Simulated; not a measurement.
# ZnS (Wurtzite-2H, P6_3mc): largest Born charge in size, a third of the trace against volume, fitted and tested on a withheld row

The database entry behind the starting cell differs from later determinations by our own check (about 0.4 % short), so it need not match the best structure at ambient conditions.

System: ZnS (Wurtzite-2H, P6_3mc), 2 S and 2 Zn in the cell. From the study “Phonons of ZnS (Wurtzite-2H, P6_3mc) against volume”.

Method: DFT LDA, scalar-relativistic, plane waves, PAW; PAW set soft_1. Settings shared by all rows: cutoff 420 eV. The PAW files were made for PBE; the program adapts parts of them to the functional of the run, but their partial waves stay those of PBE, an approximation that was not tested in this session. Only the zone centre was solved, so an instability at another wavevector cannot show here.

Each row is one cell with its response, relaxed at fixed volume as far as symmetry leaves anything free; energies are extrapolated to zero smearing, and E0 is that at rest; the axis is the Cartesian z axis of the cell; shape and atoms are relaxed in each cell where symmetry leaves them free.

Computed values, one withheld:

```tsv
volume (Å³/atom)	largest Born charge in size, a third of the trace (e)
16.726	1.7080
17.098	1.7426
17.47	1.7757
17.841	1.8076
18.213	1.8384
18.399	1.8533
18.585	?
18.956	1.8968
19.328	1.9244
19.7	1.9513
```

Q: Fit the rows given and predict the largest Born charge in size, a third of the trace at volume = 18.585 Å³/atom.

**Law.** No simple law fixes how Z* follows the volume; over a few percent its logarithm is smooth, so a cubic in u = ln(V/18.399) is fitted. In symbols, ln Z* = c0 + c1 u + c2 u² + c3 u³, with largest Born charge in size, a third of the trace in e.

**Fit.** Least squares on 9 rows gives c0 = 0.617024, c1 = 0.792521, c2 = -0.616284 and c3 = 0.630407.

```tsv
volume (Å³/atom)	ln Z*	computed	fit	computed − fit
16.726	0.5353	1.7080	1.70800	0.00000
17.098	0.5554	1.7426	1.74254	0.00006
17.47	0.5742	1.7757	1.77575	-0.00005
17.841	0.5920	1.8076	1.80762	-0.00002
18.213	0.6089	1.8384	1.83842	-0.00002
18.399	0.6170	1.8533	1.85340	-0.00010
18.956	0.6402	1.8968	1.89673	0.00007
19.328	0.6546	1.9244	1.92445	-0.00005
19.7	0.6685	1.9513	1.95130	0.00000
```

At u = 0 the slope d ln Z* / d ln V is 0.793, so Z* rises as the cell expands.

**Prediction.** At volume = 18.585 Å³/atom, the fit gives ln Z* = 0.6249, so the law predicts 1.86812 e. The computed value is 1.8682 e, 0.00008 above the prediction (under 0.1 % of it). The row lies between fitted rows, so this is an interpolation.

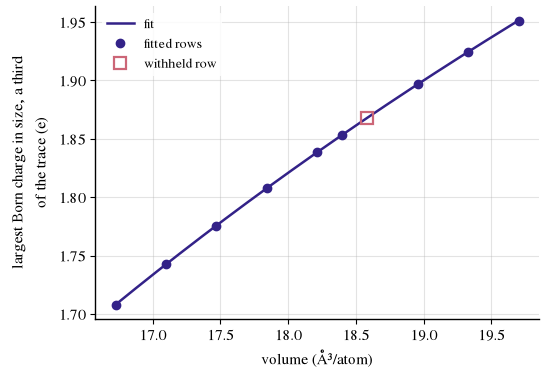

The rows, the fitted law and the withheld row.

Wall times in the study that this comes from, which may hold more runs than are used here (LDA, ZnS, 4 atoms, cutoff 420 eV), all on 8 threads of Arm Neoverse V1, shared host:

| run | k-mesh | runs | wall time |
| --- | --- | --- | --- |
| cell relaxation | 9×9×6 | 1 | 9.7 s |
| cell relaxation | 12×12×8 | 10 | 7 to 16 s each |
| DFPT phonons and Raman tensors | 12×12×8 | 1 | 5.7 min |
| DFPT phonons | 12×12×8 | 9 | 92 s to 2 min each |

[Logs are printed without paths, hosts, clocks, repeated set-up lines and the standing remarks that a program may print on its own settings, such as how far it seeks lower states.]

[Hosts, paths, dates, database ids (printed as entryN), source tags and the programs' standing remarks are cut or masked in the printed files.]
